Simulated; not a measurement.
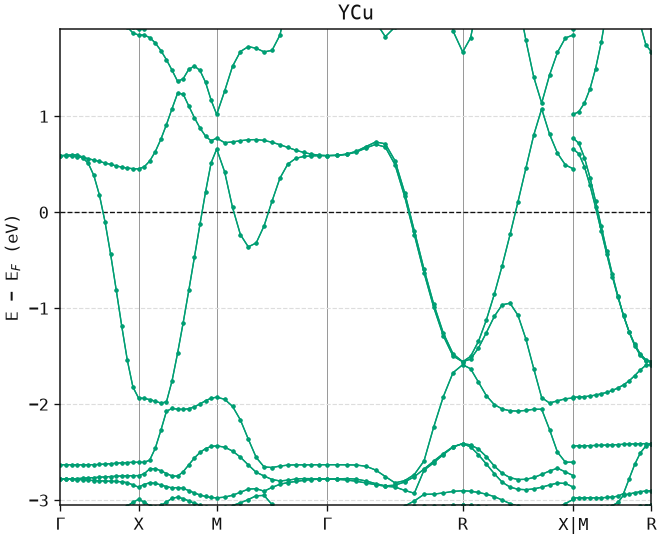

Band structure. Energies are counted from the Fermi level.

Structure: CsCl-type YCu, space group Pm-3m (No. 221), 2 atoms in the cell; cubic a = 3.458 Å.

PBEsol, built-in PAW, spin-orbit coupling, no magnetisation, 6×6×6 k mesh, 420 eV cutoff, Fermi-Dirac smearing of 0.05 eV.

### Is there a gap at the Fermi level?

A metal: 4 spinor bands cross the Fermi level along this path (the two partners of a degenerate pair count as two).

### Which levels at R lie nearest to the Fermi level?

At R the nearest levels lie 1.56 eV below and 1.67 eV above the Fermi level.

The PAW data sets were made with another functional. The k mesh is thin for a metal, so its Fermi level is uncertain. The cell comes from a database of computed structures, and whether it is the stable form of this composition wasn't checked.

The PBEsol band structure with spin-orbit coupling behind this (2 atoms in its input) took 10 s of wall time on 2 threads of Arm Neoverse V2, with a peak memory of 0.46 GiB. The host was shared with other jobs. The program was a development build.
